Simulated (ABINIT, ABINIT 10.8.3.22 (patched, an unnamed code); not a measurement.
# Ca2H6Os (Fm-3m): G0W0 on several meshes in ABINIT

Wanted: mesh dependence and cost of G0W0 for Ca2H6Os (Fm-3m).

Program: ABINIT 10.8.3.22 (patched build). Level of theory: PBEsol and many-body steps on it, plane waves. Results are calculated unless marked as measured.

### Step 1. Starting point

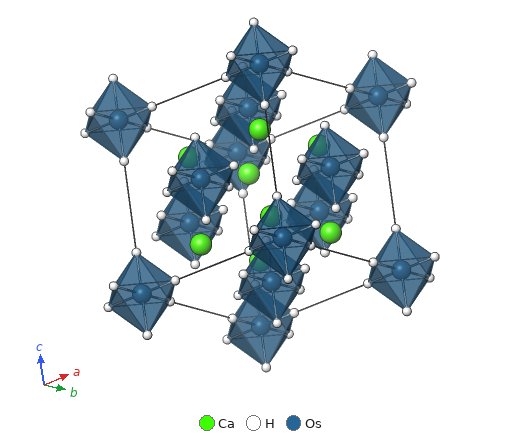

The starting structure, seen from a free direction (calcium green, hydrogen white, osmium blue). This picture shows the conventional cell, with its axes. Some periodic images of atoms are drawn too.

The cell and positions are those that the Materials Project relaxed with its own functionals (PBE, PBE+U or r2SCAN), kept fixed. Spin-orbit coupling is left out unless a step names it.

### Step 2. Empty states on the mesh, 2×2×2 mesh, 190 bands

This step: ABINIT 10.8.3.22 (patched build); DFT, PBEsol, plane waves, norm-conserving pseudopotentials.

The sums over transitions need many empty states on a uniform mesh; this step solves for them.

File run.abi:

```
acell 3*1.0 Angstrom
rprim 
  0.000000000000 3.614821300000 3.614821300000
  3.614821300000 0.000000000000 3.614821300000
  3.614821300000 3.614821300000 0.000000000000
ntypat 3
znucl 20 1 76
natom 9
typat 1 1 2 2 2 2 2 2 3
xred 
  0.250000000000 0.250000000000 0.250000000000
  0.750000000000 0.750000000000 0.750000000000
  0.762819760000 0.237180240000 0.237180240000
  0.237180240000 0.762819760000 0.762819760000
  0.237180240000 0.762819760000 0.237180240000
  0.762819760000 0.237180240000 0.762819760000
  0.237180240000 0.237180240000 0.762819760000
  0.762819760000 0.762819760000 0.237180240000
  0.000000000000 0.000000000000 0.000000000000
pp_dirpath "pseudos"
pseudos "Ca.upf, H.upf, Os.upf"
ecut 33
ngkpt 2 2 2
nshiftk 1
shiftk 0 0 0
kptopt 1
chksymbreak 0
iscf -2
irdden 1
istwfk *1
nband 190
nbdbuf 16
tolwfr 1e-09
nstep 60
prtvol 0
indata_prefix "in"
outdata_prefix "out"
tmpdata_prefix "tmp"
```

Command:

```sh
abinit run.abi > log
```

Numbers of over 12 decimals in the logs are rounded to 6 here.

The log of the run:

```text
.Version 10.8.3.22 of ABINIT. v10.8.2 released Aug 2026.

 Symmetries : space group Fm -3 m (#225); Bravais cF (face-center cubic)
[... echo of the input left out ...]
== DATASET  1 ==================================================================
-   mpi_nproc: 1, omp_nthreads: -1 (-1 if OMP is not activated)

--- !DatasetInfo
iteration_state: {dtset: 1, }
dimensions: {natom: 9, nkpt: 3, mband: 190, nsppol: 1, nspinor: 1, nspden: 1, mpw: 5817, }
cutoff_energies: {ecut:  33.0, pawecutdg:  -1.0, }
[...]
2.69139    2.69139    2.69139    2.72850    2.72850    2.72850    2.73674    2.73674
   2.73674    2.89049    2.89049    2.89050    2.90652    2.90653    2.90653    2.94158
   2.94176    2.94229    2.96615    2.96661    2.97020    2.97800
 prteigrs : prtvol=0 or 1, do not print more k-points.

== END DATASET(S) ==============================================================
================================================================================

 -outvars: echo values of variables after computation  --------
            nband         190
             nkpt           3
          spgroup         225
 [... the other variables as echoed above ...]

 Calculation completed.
```

It took 2.7 min on 1 MPI rank of Intel Xeon Platinum 8559C (Emerald Rapids), shared host; peak memory 0.13 GiB.

This step gave:

- gap: 2.604 eV
- k of the valence top: 0.5, 0.5, 0
- k of the conduction bottom: 0.5, 0.5, 0
- least direct gap: 2.604 eV
- k points computed: 3
- lowest point of the top converged band, above the valence top: 69.6299 eV

On this mesh the gap is 2.604 eV.

The density comes from a self-consistent run that is not shown.

### Step 3. Screening, 2×2×2 mesh, 83 bands, screening to 114.3 eV

The RPA dielectric matrix is built and inverted for each q.

This step: RPA screening on PBEsol, plane waves, norm-conserving pseudopotentials.

run.abi, as its differences from that of step 2:

```diff
@@ -27,10 +27,11 @@
 chksymbreak 0
-iscf -2
-irdden 1
 istwfk *1
-nband 190
-nbdbuf 16
-tolwfr 1e-09
-nstep 60
-prtvol 0
+occopt 1
+irdwfk 1
+optdriver 3
+nband 83
+ecuteps 4.2
+inclvkb 2
+awtr 1
+symchi 1
 indata_prefix "in"
```

Command:

```sh
abinit run.abi > log
```

The log of the run:

```text
.Version 10.8.3.22 of ABINIT. v10.8.2 released Aug 2026.

 Symmetries : space group Fm -3 m (#225); Bravais cF (face-center cubic)
[... echo of the input left out ...]
== DATASET  1 ==================================================================
-   mpi_nproc: 1, omp_nthreads: -1 (-1 if OMP is not activated)

--- !DatasetInfo
iteration_state: {dtset: 1, }
dimensions: {natom: 9, nkpt: 3, mband: 83, nsppol: 1, nspinor: 1, nspden: 1, mpw: 5817, }
cutoff_energies: {ecut:  33.0, pawecutdg:  -1.0, }
electrons: {nelect:   4.20000000E+01, charge:   0.00000000E+00, occopt:   1.00000000E+00, tsmear:   1.00000000E-02, }

 SCREENING: Calculation of the susceptibility and dielectric matrices

 Based on a program developped by R.W. Godby, V. Olevano, G. Onida, and L. Reining.
 Incorporated in ABINIT by V. Olevano, G.-M. Rignanese, and M. Torrent.
.Using double precision arithmetic ; gwpc =  8

[... cell and pseudopotentials left out ...]
--------------------------------------------------------------------------------

 ==== K-mesh for the wavefunctions ====
 Number of points in the irreducible wedge :     3
[... list of points left out ...]
 Together with 48 symmetry operations and time-reversal symmetry
 yields     8 points in the full Brillouin Zone.

 ==== Q-mesh for the screening function ====
 Number of points in the irreducible wedge :     3
[... list of points left out ...]
 Together with 48 symmetry operations and time-reversal symmetry
 yields     8 points in the full Brillouin Zone.

 setmesh: FFT mesh size selected  =    36x   36x   36
          total number of points  =        46656

 vcoul_init : cutoff-mode = AUXILIARY_FUNCTION
 q-points for optical limit:   1
     1)      0.000010    0.000020    0.000030

- screening: taking advantage of time-reversal symmetry
- Maximum band index for partially occupied states nbvw = 21
- Remaining bands to be divided among processors   nbcw = 62
- Number of bands treated by each node ~62

 Number of electrons calculated from density =   42.0000; Expected =   42.0000
 average of density, n =  0.065881
 r_s =    1.5360
 omega_plasma =   24.7592 [eV]

 calculating chi0 at frequencies [eV] :
  1    0.000000E+00    0.000000E+00
  2    0.000000E+00    2.475921E+01

--------------------------------------------------------------------------------
  q-point number  1        q = ( 0.000000, 0.000000, 0.000000) [r.l.u.]
--------------------------------------------------------------------------------
[... chi0 elements left out ...]
 For q-point:  0.000010 0.000020 0.000030
  dielectric constant =   4.7287
  dielectric constant without local fields =   5.7233

  Average fulfillment of the sum rule on Im[epsilon] for q-point    1 :     53.43  [%]
[... wings left out ...]
  q-point number  2        q = ( 0.500000, 0.000000, 0.000000) [r.l.u.]
--------------------------------------------------------------------------------
[... chi0 elements left out ...]
  Average fulfillment of the sum rule on Im[epsilon] for q-point    2 :     61.84  [%]

 [... 1 further q-points ...]
```

Run time: 32 s. Hardware: 1 MPI rank; peak memory 0.39 GiB.

This step gave:

- ε∞ with local fields, on this mesh, along the program's q direction: 4.729
- the same without local fields: 5.723
- plasma frequency: 24.76 eV
- plane waves in the screening matrix: 259

Local fields lower ε∞ by 17 %. On a Γ-centred mesh this coarse the value itself is usually too large, while a short band sum pulls it down.

### Step 4. 2×2×2

The self-energy is evaluated for the states that the input lists, and the levels follow from it, in one-shot runs by the linearised quasiparticle equation.

This step: G0W0 on PBEsol, plane waves, norm-conserving pseudopotentials.

run.abi, as its differences from that of step 3:

```diff
@@ -30,8 +30,17 @@
 irdwfk 1
-optdriver 3
+optdriver 4
 nband 83
+gwcalctyp 0
+ecutsigx 33
+symsigma 1
+nkptgw 2
+kptgw 
+  0.5000000000 0.5000000000 0.0000000000
+  0.0000000000 0.0000000000 0.0000000000
+bdgw 
+  20 23
+  19 23
 ecuteps 4.2
-inclvkb 2
-awtr 1
-symchi 1
+irdscr 1
+ppmodel 1
 indata_prefix "in"
```

Command:

```sh
abinit run.abi > log
```

The log of the run:

```text
.Version 10.8.3.22 of ABINIT. v10.8.2 released Aug 2026.

 Symmetries : space group Fm -3 m (#225); Bravais cF (face-center cubic)
[... echo of the input left out ...]
== DATASET  1 ==================================================================
-   mpi_nproc: 1, omp_nthreads: -1 (-1 if OMP is not activated)

--- !DatasetInfo
iteration_state: {dtset: 1, }
dimensions: {natom: 9, nkpt: 3, mband: 83, nsppol: 1, nspinor: 1, nspden: 1, mpw: 5817, }
cutoff_energies: {ecut:  33.0, pawecutdg:  -1.0, }
electrons: {nelect:   4.20000000E+01, charge:   0.00000000E+00, occopt:   1.00000000E+00, tsmear:   1.00000000E-02, }

 SIGMA: Calculation of the GW corrections

 Based on a program developped by R.W. Godby, V. Olevano, G. Onida, and L. Reining.
 Incorporated in ABINIT by V. Olevano, G.-M. Rignanese, and M. Torrent.
.Using double precision arithmetic ; gwpc =  8

[... cell and pseudopotentials left out ...]
--------------------------------------------------------------------------------

 ==== K-mesh for the wavefunctions ====
 Number of points in the irreducible wedge :     3
[... list of points left out ...]
 Together with 48 symmetry operations and time-reversal symmetry
 yields     8 points in the full Brillouin Zone.

 ==== Q-mesh for screening function ====
 Number of points in the irreducible wedge :     3
[... list of points left out ...]
 Together with 48 symmetry operations and time-reversal symmetry
 yields     8 points in the full Brillouin Zone.

 vcoul_init : cutoff-mode = AUXILIARY_FUNCTION
 q-points for optical limit:   1
     1)      0.000010    0.000020    0.000030
 setmesh: FFT mesh size selected  =    50x   50x   50
          total number of points  =       125000

 Number of electrons calculated from density =   42.0000; Expected =   42.0000
 average of density, n =  0.065881
 r_s =    1.5360
 omega_plasma =   24.7592 [eV]

 === KS Band Gaps ===
  >>>> For spin  1
   Minimum direct gap =   2.6043 [eV], located at k-point      :   0.5000  0.5000  0.0000
   Fundamental gap    =   2.6043 [eV], Top of valence bands at :   0.5000  0.5000  0.0000
                                       Bottom of conduction at :   0.5000  0.5000  0.0000
 SIGMA fundamental parameters:
 PLASMON POLE MODEL  1
 number of plane-waves for SigmaX                 5817
 number of plane-waves for SigmaC and W            259
 number of plane-waves for wavefunctions          5817
 number of bands                                    83
 number of independent spin polarizations            1
 number of spinorial components                      1
 number of k-points in IBZ                           3
 number of q-points in IBZ                           3
 number of symmetry operations                      48
 number of k-points in BZ                            8
 number of q-points in BZ                            8
 number of frequencies for dSigma/dE                 9
 frequency step for dSigma/dE [eV]                0.25
 number of omega for Sigma on real axis              0
 max omega for Sigma on real axis  [eV]           0.00
 zcut for avoiding poles [eV]                     0.10

 EPSILON^-1 parameters (SCR file):
 dimension of the eps^-1 matrix on file            259
 dimension of the eps^-1 matrix used               259
 number of plane-waves for wavefunctions          5817
 number of bands                                    83
 number of q-points in IBZ                           3
 number of frequencies                               2
 number of real frequencies                          1
 number of imag frequencies                          1

 matrix elements of self-energy operator (all in [eV])

 Perturbative Calculation

--- !SelfEnergy_ee
iteration_state: {dtset: 1, }
kpoint     : [   0.500,    0.500,    0.000, ]
spin       : 1
KS_gap     :    2.604
QP_gap     :    3.834
Delta_QP_KS:    1.230
data: !SigmaeeData |
     Band     E0 <VxcDFT>   SigX SigC(E0)      Z dSigC/dE  Sig(E)    E-E0       E
       20   4.616 -17.054 -19.640   3.181   0.799  -0.252 -16.579   0.475   5.091
       21   4.616 -17.054 -19.640   3.181   0.799  -0.252 -16.579   0.475   5.091
       22   7.221 -13.746  -8.661  -3.030   0.829  -0.206 -12.042   1.705   8.925
       23   8.171 -12.329  -6.155  -3.738   0.831  -0.203 -10.304   2.025  10.196

--- !SelfEnergy_ee
iteration_state: {dtset: 1, }
kpoint     : [   0.000,    0.000,    0.000, ]
spin       : 1
KS_gap     :    4.543
QP_gap     :    6.528
Delta_QP_KS:    1.985
data: !SigmaeeData |
     Band     E0 <VxcDFT>   SigX SigC(E0)      Z dSigC/dE  Sig(E)    E-E0       E
       19   4.447 -16.649 -19.388   3.180   0.798  -0.252 -16.297   0.352   4.799
       20   4.447 -16.649 -19.388   3.180   0.798  -0.252 -16.297   0.352   4.799
       21   4.447 -16.649 -19.388   3.180   0.798  -0.252 -16.297   0.352   4.799
       22   8.990 -14.735  -8.063  -3.825   0.821  -0.218 -12.398   2.338  11.327
       23   8.990 -14.735  -8.063  -3.825   0.821  -0.218 -12.398   2.338  11.327

== END DATASET(S) ==============================================================
================================================================================

 -outvars: echo values of variables after computation  --------
           etotal      0.0000000000E+00
            nband          83
             nkpt           3
          spgroup         225
 [... the other variables as echoed above ...]

 Calculation completed.
```

Elapsed: 16 s, on 1 MPI rank; peak memory 0.32 GiB.

This step gave:

```yaml
g0w0_gap_on_the_points_computed: 3.834 eV
starting_gap_on_the_mesh: 2.604 eV
k_of_the_valence_top: 0.5, 0.5, 0
k_of_the_conduction_bottom: 0.5, 0.5, 0
z_at_the_valence_top: 0.799
z_at_the_conduction_bottom: 0.829
least_direct_g0w0_gap_on_the_computed_points: 3.834 eV
```

The gap on the mesh goes from 2.60 eV to 3.83 eV, a correction of +1.23 eV.

### Step 5. Empty states on the mesh, 4×4×4 mesh, 91 bands

This step: DFT, PBEsol, plane waves, norm-conserving pseudopotentials.

run.abi, as its differences from that of step 4:

```diff
@@ -22,3 +22,3 @@
 ecut 33
-ngkpt 2 2 2
+ngkpt 4 4 4
 nshiftk 1
@@ -27,20 +27,10 @@
 chksymbreak 0
+iscf -2
+irdden 1
 istwfk *1
-occopt 1
-irdwfk 1
-optdriver 4
-nband 83
-gwcalctyp 0
-ecutsigx 33
-symsigma 1
-nkptgw 2
-kptgw 
-  0.5000000000 0.5000000000 0.0000000000
-  0.0000000000 0.0000000000 0.0000000000
-bdgw 
-  20 23
-  19 23
-ecuteps 4.2
-irdscr 1
-ppmodel 1
+nband 91
+nbdbuf 8
+tolwfr 1e-09
+nstep 60
+prtvol 0
 indata_prefix "in"
```

Command:

```sh
abinit run.abi > log
```

The log of the run:

```text
.Version 10.8.3.22 of ABINIT. v10.8.2 released Aug 2026.

 Symmetries : space group Fm -3 m (#225); Bravais cF (face-center cubic)
[... echo of the input left out ...]
== DATASET  1 ==================================================================
-   mpi_nproc: 1, omp_nthreads: -1 (-1 if OMP is not activated)

--- !DatasetInfo
iteration_state: {dtset: 1, }
dimensions: {natom: 9, nkpt: 8, mband: 91, nsppol: 1, nspinor: 1, nspden: 1, mpw: 5817, }
cutoff_energies: {ecut:  33.0, pawecutdg:  -1.0, }
[...]
1.31660    1.34500    1.34500    1.34500    1.39434    1.39434    1.39434    1.40188
   1.40188    1.45546    1.45546    1.45546    1.53447    1.57389    1.57389    1.57389
   1.57958    1.65739    1.65937
 prteigrs : prtvol=0 or 1, do not print more k-points.

== END DATASET(S) ==============================================================
================================================================================

 -outvars: echo values of variables after computation  --------
            nband          91
             nkpt           8
          spgroup         225
 [... the other variables as echoed above ...]

 Calculation completed.
```

Run time: 1.8 min. Hardware: 1 MPI rank; peak memory 0.14 GiB.

Numbers from this step:

| Item | Value |
| --- | --- |
| gap | 2.596 eV |
| k of the valence top | -0.25, 0.5, 0.25 |
| k of the conduction bottom | 0.5, 0.5, 0 |
| least direct gap | 2.604 eV |
| k points computed | 8 |
| lowest point of the top converged band, above the valence top | 34.98 eV |

On this mesh the gap is 2.596 eV.

### Step 6. Screening, 4×4×4 mesh, 83 bands, screening to 114.3 eV

This step: RPA screening on PBEsol, plane waves, norm-conserving pseudopotentials.

run.abi, as its differences from that of step 5:

```diff
@@ -27,10 +27,11 @@
 chksymbreak 0
-iscf -2
-irdden 1
 istwfk *1
-nband 91
-nbdbuf 8
-tolwfr 1e-09
-nstep 60
-prtvol 0
+occopt 1
+irdwfk 1
+optdriver 3
+nband 83
+ecuteps 4.2
+inclvkb 2
+awtr 1
+symchi 1
 indata_prefix "in"
```

Command:

```sh
abinit run.abi > log
```

The log of the run:

```text
.Version 10.8.3.22 of ABINIT. v10.8.2 released Aug 2026.

 Symmetries : space group Fm -3 m (#225); Bravais cF (face-center cubic)
[... echo of the input left out ...]
== DATASET  1 ==================================================================
-   mpi_nproc: 1, omp_nthreads: -1 (-1 if OMP is not activated)

--- !DatasetInfo
iteration_state: {dtset: 1, }
dimensions: {natom: 9, nkpt: 8, mband: 83, nsppol: 1, nspinor: 1, nspden: 1, mpw: 5817, }
cutoff_energies: {ecut:  33.0, pawecutdg:  -1.0, }
electrons: {nelect:   4.20000000E+01, charge:   0.00000000E+00, occopt:   1.00000000E+00, tsmear:   1.00000000E-02, }

 SCREENING: Calculation of the susceptibility and dielectric matrices

 Based on a program developped by R.W. Godby, V. Olevano, G. Onida, and L. Reining.
 Incorporated in ABINIT by V. Olevano, G.-M. Rignanese, and M. Torrent.
.Using double precision arithmetic ; gwpc =  8

[... cell and pseudopotentials left out ...]
--------------------------------------------------------------------------------

 ==== K-mesh for the wavefunctions ====
 Number of points in the irreducible wedge :     8
[... list of points left out ...]
 Together with 48 symmetry operations and time-reversal symmetry
 yields    64 points in the full Brillouin Zone.

 ==== Q-mesh for the screening function ====
 Number of points in the irreducible wedge :     8
[... list of points left out ...]
 Together with 48 symmetry operations and time-reversal symmetry
 yields    64 points in the full Brillouin Zone.

 setmesh: FFT mesh size selected  =    36x   36x   36
          total number of points  =        46656

 vcoul_init : cutoff-mode = AUXILIARY_FUNCTION
 q-points for optical limit:   1
     1)      0.000010    0.000020    0.000030

- screening: taking advantage of time-reversal symmetry
- Maximum band index for partially occupied states nbvw = 21
- Remaining bands to be divided among processors   nbcw = 62
- Number of bands treated by each node ~62

 Number of electrons calculated from density =   42.0000; Expected =   42.0000
 average of density, n =  0.065881
 r_s =    1.5360
 omega_plasma =   24.7592 [eV]

 calculating chi0 at frequencies [eV] :
  1    0.000000E+00    0.000000E+00
  2    0.000000E+00    2.475921E+01

--------------------------------------------------------------------------------
  q-point number  1        q = ( 0.000000, 0.000000, 0.000000) [r.l.u.]
--------------------------------------------------------------------------------
[... chi0 elements left out ...]
 For q-point:  0.000010 0.000020 0.000030
  dielectric constant =   4.4182
  dielectric constant without local fields =   5.3615

  Average fulfillment of the sum rule on Im[epsilon] for q-point    1 :     53.72  [%]
[... wings left out ...]
  q-point number  2        q = ( 0.250000, 0.000000, 0.000000) [r.l.u.]
--------------------------------------------------------------------------------
[... chi0 elements left out ...]
  Average fulfillment of the sum rule on Im[epsilon] for q-point    2 :     68.42  [%]

 [... 6 further q-points ...]
```

The job ended after 4 min (1 MPI rank; peak memory 0.71 GiB).

This step gave:

| Quantity | Value |
| --- | --- |
| ε∞ with local fields, on this mesh, along the program's q direction | 4.418 |
| the same without local fields | 5.362 |
| plasma frequency | 24.76 eV |
| plane waves in the screening matrix | 259 |

(Continued in part 2 of 2.)

[Paths, hosts, dates, memory and timing lines, banners, echoed tables and standing remarks are left out of the program output.]

[Logs are printed without paths, hosts, clocks, repeated set-up lines and the standing remarks that a program may print on its own settings, such as how far it seeks lower states.]

[Runs of the session that timed out or met a known fault of the program may be left out.]

[Hosts, paths, dates, database ids (printed as entryN), source tags and the programs' standing remarks are cut or masked in the printed files.]

[G0W0 gaps are taken among the corrected bands and points alone; a level outside them can change the order at an edge.]

[Where the unnamed code stands beside ABINIT at settings called matched, ABINIT's density can come from a denser mesh and the files from another edition; pairs whose starting gaps differed by over 0.03 eV were left out, so agreement reads better than it is.]
